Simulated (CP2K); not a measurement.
**Core excitations of thiophene**

Aim: the absorption lines of gas-phase thiophene (C K edge), atom by atom, and how they depend on functional, basis and the core-level correction. Measured (NEXAFS total ion yield, second derivative, reported in Study of the electronic structure of short chain oligothiophenes, arxiv:2307.11715, 2023): lower C 1s → LUMO (here C1 (bonded to 2 C and H)) at 285.15 eV and upper C 1s → LUMO (here C3 (bonded to C, S and H)) at 285.3 eV.

Program: CP2K 2026.2. Level of theory: linear-response TDDFT with core-valence separation, all-electron GAPW. Results are calculated unless marked as measured.

### Step 1. Set-up

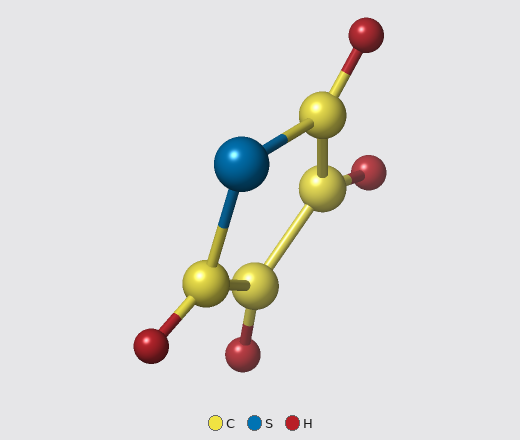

The cell as given, from a free direction (carbon yellow, sulfur blue, hydrogen red).

Bond lengths: C1–C2 1.425 Å, C2–C3 1.378 Å, C3–S4 1.712 Å, C1–C5 1.378 Å, S4–C5 1.712 Å, C1–H6 1.083 Å, C2–H7 1.083 Å, C3–H8 1.081 Å, C5–H9 1.081 Å. Angles: C1–C2–C3 112.0°, C1–C2–H7 124.6°, C3–C2–H7 123.4°, C2–C1–C5 112.0°, C2–C1–H6 124.6°, C5–C1–H6 123.3°, C2–C3–S4 112.1°, C2–C3–H8 127.8°, S4–C3–H8 120.1°, C3–S4–C5 91.8°, C1–C5–S4 112.1°, C1–C5–H9 127.8°, S4–C5–H9 120.1°.

### Step 2. Relaxing the start structure

The start structure is a rough guess, built from the bonding pattern.

Contents of run.inp:

```
&GLOBAL
  PROJECT mol
  RUN_TYPE GEO_OPT
  PRINT_LEVEL LOW
  PREFERRED_DIAG_LIBRARY SCALAPACK
&END GLOBAL
&MOTION
  &GEO_OPT
    OPTIMIZER BFGS
    MAX_ITER 60
    MAX_FORCE 6.0E-4
    MAX_DR 6.0E-3
    RMS_DR 3.0E-3
  &END GEO_OPT
&END MOTION
&FORCE_EVAL
  &DFT
    BASIS_SET_FILE_NAME BASIS_MOLOPT_UZH
    POTENTIAL_FILE_NAME POTENTIAL_UZH
    CHARGE 0
    &MGRID
      CUTOFF 320
      REL_CUTOFF 40
    &END MGRID
    &SCF
      EPS_SCF 1.0E-6
      MAX_SCF 60
    &END SCF
    &XC
      &XC_FUNCTIONAL PBE
      &END XC_FUNCTIONAL
    &END XC
  &END DFT
  &SUBSYS
    &CELL
      ABC 12 12 12
      PERIODIC XYZ
    &END CELL
    &TOPOLOGY
      &CENTER_COORDINATES
      &END CENTER_COORDINATES
    &END TOPOLOGY
    &COORD
      C     0.533200   -0.848100    0.085000
      C    -0.852500   -0.517800    0.126800
      C    -1.067300    0.831700   -0.048700
      S     0.395900    1.693700   -0.262500
      C     1.322900    0.261900   -0.120800
      H     0.931200   -1.848900    0.199900
      H    -1.651500   -1.233200    0.277800
      H    -2.012700    1.356400   -0.062100
      H     2.400800    0.304200   -0.195300
    &END COORD
    &KIND C
      BASIS_SET TZV2P-MOLOPT-PBE-GTH-q4
      POTENTIAL GTH-PBE-q4
    &END KIND
    &KIND S
      BASIS_SET TZV2P-MOLOPT-PBE-GTH-q6
      POTENTIAL GTH-PBE-q6
    &END KIND
    &KIND H
      BASIS_SET TZV2P-MOLOPT-PBE-GTH-q1
      POTENTIAL GTH-PBE-q1
    &END KIND
  &END SUBSYS
&END FORCE_EVAL
```

Run with:

```
OMP_NUM_THREADS=2 cp2k.psmp -i run.inp -o run.out
```

Numbers of over 12 decimals in the logs are rounded to 6 here.

What it wrote:

```text
 [... set-up and first SCF ...]
    16 DIIS/Diag.  0.44E-06    1.2     0.00000059       -35.3172608021 -1.64E-12
  *** SCF run converged in    16 steps ***
  Electronic density on regular grids:        -25.9999999999        0.0000000001
  Core density on regular grids:               25.9999999977       -0.0000000023
  Total charge density on r-space grids:       -0.0000000022
  Total charge density g-space grids:          -0.0000000022
  Overlap energy of the core charge distribution:               2.38997e-06
[...]
Total charge density on r-space grids:       -0.0000000022
  Total charge density g-space grids:          -0.0000000022
  Overlap energy of the core charge distribution:               2.20762e-06
  Self energy of the core charge distribution:                -83.125015
  Core Hamiltonian energy:                                     23.968425
  Hartree energy:                                              34.442618
  Exchange-correlation energy:                                -10.603473
  Total energy:                                               -35.317442
 ENERGY| Total FORCE_EVAL ( QS ) energy [hartree]            -35.317442
```

The job ended after 89 s (2 threads of Arm Neoverse V1, shared host; peak memory 0.99 GiB).

The optimisation converged. Bond lengths (Å): C1–C2 1.424, C1–C5 1.377, C2–C3 1.378, C3–S4 1.718, S4–C5 1.718, C–H 1.086 to 1.088.

### Step 3. C K edge, PBEh(45%), aug-cc-pVDZ

One atom of each bonding pattern is excited: C1 (bonded to 2 C and H), counted 2 times and C3 (bonded to C, S and H), counted 2 times.

Contents of run.inp:

```
&GLOBAL
  PROJECT mol
  RUN_TYPE ENERGY
  PRINT_LEVEL LOW
  PREFERRED_DIAG_LIBRARY SCALAPACK
&END GLOBAL
&FORCE_EVAL
  &DFT
    BASIS_SET_FILE_NAME EMSL_BASIS_SETS
    POTENTIAL_FILE_NAME POTENTIAL
    AUTO_BASIS RI_XAS MEDIUM
    CHARGE 0
    &MGRID
      CUTOFF 300
      REL_CUTOFF 50
      NGRIDS 5
    &END MGRID
    &QS
      METHOD GAPW
    &END QS
    &POISSON
      PERIODIC NONE
      PSOLVER WAVELET
    &END POISSON
    &SCF
      SCF_GUESS ATOMIC
      EPS_SCF 1.0E-07
      MAX_SCF 60
    &END SCF
    &XC
      &XC_FUNCTIONAL
        &HYB_GGA_XC_PBEH
          _BETA 0.45
        &END HYB_GGA_XC_PBEH
      &END XC_FUNCTIONAL
      &HF
        FRACTION 0.45
        &MEMORY
          MAX_MEMORY 3600
        &END MEMORY
      &END HF
    &END XC
    &XAS_TDP
      &DONOR_STATES
        DEFINE_EXCITED BY_INDEX
        ATOM_LIST 1 3
        STATE_TYPES 1s 1s
        N_SEARCH 9
        LOCALIZE
      &END DONOR_STATES
      TAMM_DANCOFF T
      N_EXCITED 30
      GRID C 150 200
      &KERNEL
        RI_REGION 3
        &XC_FUNCTIONAL
          &HYB_GGA_XC_PBEH
            _BETA 0.45
          &END HYB_GGA_XC_PBEH
        &END XC_FUNCTIONAL
        &EXACT_EXCHANGE
          FRACTION 0.45
        &END EXACT_EXCHANGE
      &END KERNEL
    &END XAS_TDP
    &LOCALIZE
    &END LOCALIZE
  &END DFT
  &SUBSYS
    &CELL
      ABC 13 13 13
      PERIODIC NONE
    &END CELL
    &TOPOLOGY
      &CENTER_COORDINATES
      &END CENTER_COORDINATES
    &END TOPOLOGY
    &COORD
      C     0.532974   -0.844795    0.083795
      C    -0.851098   -0.513667    0.127063
      C    -1.076421    0.834108   -0.046884
      S     0.396195    1.692133   -0.262387
      C     1.331634    0.258074   -0.122132
      H     0.925072   -1.853231    0.200279
      H    -1.648013   -1.238949    0.278920
      H    -2.024167    1.363212   -0.061788
      H     2.413825    0.303114   -0.196866
    &END COORD
    &KIND C
      BASIS_SET aug-cc-pVDZ
      POTENTIAL ALL
    &END KIND
    &KIND S
      BASIS_SET aug-cc-pVDZ
      POTENTIAL ALL
    &END KIND
    &KIND H
      BASIS_SET aug-cc-pVDZ
      POTENTIAL ALL
    &END KIND
  &END SUBSYS
&END FORCE_EVAL
```

What it wrote:

```text
[banner, memory and clock lines left out]
 [... set-up lines ...]
 [... banner ...]
 TOTAL NUMBERS AND MAXIMUM NUMBERS
  Total number of            - Atomic kinds:                                   3
                             - Atoms:                                          9
                             - Shell sets:                                    60
                             - Shells:                                        67
                             - Primitive Cartesian functions:                120
                             - Cartesian basis functions:                    165
                             - Spherical basis functions:                    155
  Maximum angular momentum of the orbital basis functions:                     2
 SCF PARAMETERS         Density guess:                                    ATOMIC
                        max_scf:                                              60
                        max_scf_history:                                       0
                        max_diis:                                              4
                        eps_scf:                                        1.00E-07
                        eps_scf_history:                                0.00E+00
                        eps_diis:                                       1.00E-01
                        eps_eigval:                                     1.00E-05
                        level_shift [a.u.]:                             0.000000
                        Mixing method:                           DIRECT_P_MIXING
                        No outer SCF
 Extrapolation method: initial_guess
 Number of electrons:                                                         44
 Number of occupied orbitals:                                                 22
 Number of molecular orbitals:                                                22
 Number of orbital functions:                                                155
 Number of independent orbital functions:                                    155
 SCF WAVEFUNCTION OPTIMIZATION
  Step     Update method      Time    Convergence         Total energy    Change
     1 P_Mix/Diag. 0.40E+00   11.5     0.83517779      -554.2651467361 -5.54E+02
     2 P_Mix/Diag. 0.40E+00    2.7     0.53963070      -553.4811083412  7.84E-01
     3 P_Mix/Diag. 0.40E+00    2.7     0.32765839      -553.1218558507  3.59E-01
     4 P_Mix/Diag. 0.40E+00    2.7     0.20124654      -552.9475066613  1.74E-01
     5 P_Mix/Diag. 0.40E+00    2.7     0.12282292      -552.8581548430  8.94E-02
     6 P_Mix/Diag. 0.40E+00    2.6     0.07452540      -552.8102006724  4.80E-02
     7 DIIS/Diag.  0.24E-02    2.6     0.06008139      -552.7835333909  2.67E-02
     8 DIIS/Diag.  0.30E-03    2.6     0.00044174      -552.7467031595  3.68E-02
     9 DIIS/Diag.  0.36E-03    2.6     0.00069648      -552.7467026665  4.93E-07
    10 DIIS/Diag.  0.36E-03    2.6     0.00060984      -552.7467035817 -9.15E-07
    11 DIIS/Diag.  0.37E-04    2.6     0.00004157      -552.7467038690 -2.87E-07
    12 DIIS/Diag.  0.88E-05    2.7     0.00001193      -552.7467038742 -5.20E-09
    13 DIIS/Diag.  0.33E-05    2.7     0.00000428      -552.7467038745 -3.09E-10
    14 DIIS/Diag.  0.44E-05    2.7     0.00000226      -552.7467038746 -2.40E-11
    15 DIIS/Diag.  0.42E-06    2.7     0.00000038      -552.7467038746 -2.24E-11
    16 DIIS/Diag.  0.10E-06    2.7     0.00000017      -552.7467038746  6.82E-13
    17 DIIS/Diag.  0.55E-07    2.7     0.00000004      -552.7467038746 -1.14E-13
  *** SCF run converged in    17 steps ***
  Electronic density on regular grids:        -29.6168626288       14.3831373712
  Core density on regular grids:               44.0000000000       -0.0000000000
  Hard and soft densities (Lebedev):         -177.1916775972     -162.8085402647
  Total Rho_soft + Rho1_hard - Rho1_soft      -43.9999999612
  Total charge density (r-space):               0.0000000388
  Total Rho_soft + Rho0_soft (g-space):         0.0000001655
  Overlap energy of the core charge distribution:               8.27606e-06
  Self energy of the core charge distribution:               -294.036374
  Core Hamiltonian energy:                                   -255.855636
  Hartree energy:                                              95.536366
  Exchange-correlation energy:                                 -8.130961
  Hartree-Fock Exchange energy:                               -21.220977
  GAPW| Exc from hard and soft atomic rho1:                   -19.236541
  GAPW| local Eh = 1 center integrals:                        -49.802589
  Total energy:                                              -552.746704
  !===========================================================================!
  !                              XAS TDP                                      !
  !    Starting TDDFPT driven X-rays absorption spectroscopy calculations     !
  !===========================================================================!
  # Create and initialize the XAS_TDP environment
 LOCALIZE| The spread relative to a set of orbitals is computed
 LOCALIZE| Orbitals to be localized: Those with index between          1 and        9
 LOCALIZE| Spread defined by the Berry phase operator
 LOCALIZE| Optimal unitary transformation generated by Jacobi algorithm
  XAS_TDP| Reference calculation: Restricted Closed-Shell Kohn-Sham
  XAS_TDP| Tamm-Dancoff Approximation (TDA): On
  XAS_TDP| Transition Dipole Representation: VELOCITY
  XAS_TDP| EPS_PGF_XAS: 1.0E-05 (= EPS_PGF_ORB)
  XAS_TDP| EPS_FILTER: 1.0E-10
  XAS_TDP| Radial Grid(s) Info: Kind,  na,  nr
                                   C, 150, 200
  XAS_TDP| RI Region's Radius:  3.00 Ang
  XAS_TDP| XC Kernel Functional(s) used for the kernel:
 [... set-up lines ...]
  XAS_TDP| Exact Exchange Kernel: Yes
  EXACT_EXCHANGE| Scale: 0.450
  EXACT_EXCHANGE| Potential : Coulomb
  EXACT_EXCHANGE| EPS_SCREENING: 1.0E-08
  XAS_TDP| Overlap matrix occupation:  1.00
  # Localizing core orbitals for better identification
    Spread Functional     sum_in -w_i ln(|z_in|^2)    sum_in w_i(1-|z_in|^2)
                          sum_in w_i(1-|z_in|^2)/n
    Initial Spread (Berry) :                 8.7539079695        8.3560155575
                                             0.9284461731
    Localization by iterative Jacobi rotation
    Localization  for spin   1 converged in  12176 iterations
    Spread Functional     sum_in -w_i ln(|z_in|^2)    sum_in w_i(1-|z_in|^2)
                          sum_in w_i(1-|z_in|^2)/n
    Total Spread (Berry) :                   1.2005512360        1.1983984178
                                             0.1331553798
  # Diagonalize localized MOs wrt the KS matrix in the subspace of each excited
    atom for better donor state identification.
  # Assign the relevant subset of the    9  lowest energy MOs to excited atoms
                    Associated    Associated        Distance to   MO spread (Ang^2)
  Spin  MO index    atom index     atom kind    MO center (Ang)   -w_i ln(|z_ij|^2)
     1         2             3             C          3.251E-05           2.756E-02
     1         5             1             C          1.308E-05           2.757E-02
  # Integrating the xc kernel on the atomic grids ...
      Excited atom, natoms in RI_REGION:
                 1                    8
                 3                    7
  # Computing the RI 3-center Coulomb integrals ...
  # Computing the RI 3-center Exchange integrals for batch    1(/   1) of 2 atoms of kind: C
  # Start of calculations for donor state of type 1s for atom   1 of kind C
    The following localized MO(s) have been associated with the donor state(s)
    based on the overlap with the components of a minimal STO basis:
                                             Spin   MO index     overlap(sum)
                                                1          5          0.98275
    The next best overlap for spin 1 is 0.00000 for MO with index    1
    Mulliken population analysis retricted to the associated MO(s) yields:
                                                  Spin  MO index     charge
                                                     1         5      0.982
    Calculations done:
    First singlet XAS excitation energy (eV):                281.794685
  # Start of calculations for donor state of type 1s for atom   3 of kind C
    The following localized MO(s) have been associated with the donor state(s)
    based on the overlap with the components of a minimal STO basis:
                                             Spin   MO index     overlap(sum)
                                                1          2          0.98351
    The next best overlap for spin 1 is 0.00000 for MO with index    1
    Mulliken population analysis retricted to the associated MO(s) yields:
                                                  Spin  MO index     charge
                                                     1         2      0.982
    Calculations done:
    First singlet XAS excitation energy (eV):                281.875055
  !===========================================================================!
  !     End of TDDFPT driven X-rays absorption spectroscopy calculations      !
  !===========================================================================!
 ENERGY| Total FORCE_EVAL ( QS ) energy [hartree]           -552.746704
```

Wall time 67 s (2 threads); peak memory 1.6 GiB.

155 basis functions. The leading line of an atom is its first one with 35 % of the strongest within 2.5 eV of its lowest line over the strength cut. The first lines with a strength over 0.0015, states within 0.01 eV together:

| atom | energy (eV) | states | strength, one atom |
| --- | --- | --- | --- |
| C1 (bonded to 2 C and H), 2 alike | 281.80 | 1 | 0.0460 |
|  | 284.03 | 1 | 0.0100 |
|  | 284.30 | 1 | 0.0099 |
|  | 285.06 | 1 | 0.0034 |
|  | 285.35 | 1 | 0.0025 |
|  | 286.03 | 1 | 0.0020 |
|  | 286.05 | 1 | 0.0021 |
| C3 (bonded to C, S and H), 2 alike | 281.88 | 1 | 0.0497 |
|  | 284.43 | 1 | 0.0301 |
|  | 284.92 | 1 | 0.0140 |
|  | 285.85 | 1 | 0.0053 |
|  | 286.53 | 1 | 0.0028 |
|  | 286.64 | 1 | 0.0025 |
|  | 287.71 | 1 | 0.0064 |

On this uncorrected scale the thresholds (GW2X ionisation energy less its shift, from the run below) lie at C1 286.2 and C3 286.8 eV; lines above them are discretised continuum.

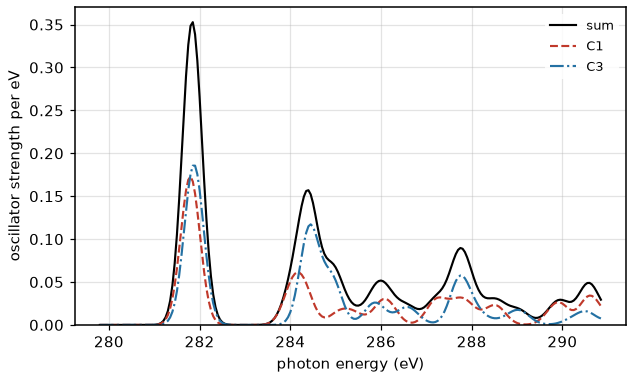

The C K spectrum of all atoms, Gaussian full width 0.5 eV.

### Step 4. GW2X correction, C K edge

Changed: GW2X switched on. The orbitals of the earlier run with this functional and basis are copied in, so most of the SCF is skipped.

Changes to run.inp since step 3:

```diff
@@ -25,3 +25,3 @@
     &SCF
-      SCF_GUESS ATOMIC
+      SCF_GUESS RESTART
       EPS_SCF 1.0E-07
@@ -64,2 +64,4 @@
       &END KERNEL
+      &GW2X
+      &END GW2X
     &END XAS_TDP
```

What it wrote:

```text
 [... SCF ...]
 Total energy:                                              -552.746704
 [...]
  # Start of calculations for donor state of type 1s for atom   1 of kind C
    The following localized MO(s) have been associated with the donor state(s)
    based on the overlap with the components of a minimal STO basis:
                                             Spin   MO index     overlap(sum)
                                                1          5          0.98275
    The next best overlap for spin 1 is 0.00000 for MO with index    1
    Mulliken population analysis retricted to the associated MO(s) yields:
                                                  Spin  MO index     charge
                                                     1         5      0.982
    - GW2X correction for donor MO with spin  1 and MO index    5:
                             iteration                convergence (eV)
                                     1                       11.263472
                                     2                        2.143477
                                     3                        0.030327
                                     4                        0.000005
      Final GW2X shift for this donor MO (eV):   5.665960
    Calculations done:
    First singlet XAS excitation energy (eV):                287.460646
    Ionization potentials for XPS (GW2X):                    291.835674
  # Start of calculations for donor state of type 1s for atom   3 of kind C
    The following localized MO(s) have been associated with the donor state(s)
    based on the overlap with the components of a minimal STO basis:
                                             Spin   MO index     overlap(sum)
                                                1          2          0.98351
    The next best overlap for spin 1 is 0.00000 for MO with index    1
    Mulliken population analysis retricted to the associated MO(s) yields:
                                                  Spin  MO index     charge
                                                     1         2      0.982
    - GW2X correction for donor MO with spin  1 and MO index    2:
                             iteration                convergence (eV)
                                     1                       11.299048
                                     2                        2.550176
                                     3                        0.047595
                                     4                        0.000014
      Final GW2X shift for this donor MO (eV):   5.206008
    Calculations done:
    First singlet XAS excitation energy (eV):                287.081062
    Ionization potentials for XPS (GW2X):                    291.980455
  !===========================================================================!
  !     End of TDDFPT driven X-rays absorption spectroscopy calculations      !
  !===========================================================================!
 ENERGY| Total FORCE_EVAL ( QS ) energy [hartree]           -551.315951
```

Wall time 27 s (2 threads); peak memory 1.6 GiB.

The closing ENERGY line (-551.316 Ha) differs from the SCF total energy (-552.747 Ha); it is printed after the GW2X step and isn't used here.

Against PBEh(45%) in aug-cc-pVDZ, the leading lines move by +5.66 eV (C1, to 287.46) and +5.20 eV (C3, to 287.08).

| atom | GW2X shift (eV) | core ionisation energy (eV) | leading line (eV) | term value (eV) |
| --- | --- | --- | --- | --- |
| C1 | 5.67 | 291.84 | 287.46 | 4.38 |
| C3 | 5.21 | 291.98 | 287.08 | 4.90 |

(Continued in part 2 of 2.)

[Banner, clock and machine lines of the logs are left out without a mark of their own.]

[Logs are printed without paths, hosts, clocks, repeated set-up lines and the standing remarks that a program may print on its own settings, such as how far it seeks lower states.]

[Hosts, paths, dates, database ids (printed as entryN), source tags and the programs' standing remarks are cut or masked in the printed files.]
